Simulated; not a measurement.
# EuPtSi: which moments are parallel?

EuPtSi, cubic, space group P2₁3 (No. 198). Collinear spins, PBE+U. Arrows show the moments; their direction in space is only a way to draw them. Other atoms are drawn small. Thin lines mark a cell that repeats in the calculation.

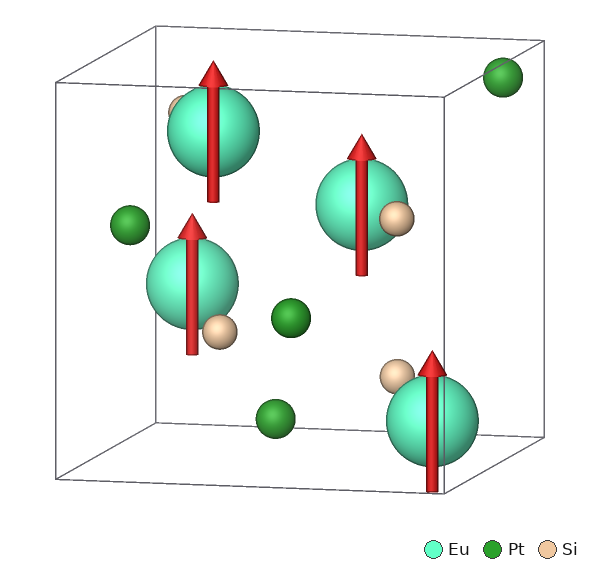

The Eu atoms carry 6.91 μB each, as the program attributes them to the atoms. All Eu moments point the same way: the order is ferromagnetic. Whether this order is the lowest in energy takes runs of other orders to tell.

Cost of the run (SCF, PBE+U, spin-polarised, EuSiPt, 12 atoms, k-mesh 6×6×6, cutoff 420 eV): 2.6 min of wall time on 4 threads of Arm Neoverse V1, shared host.
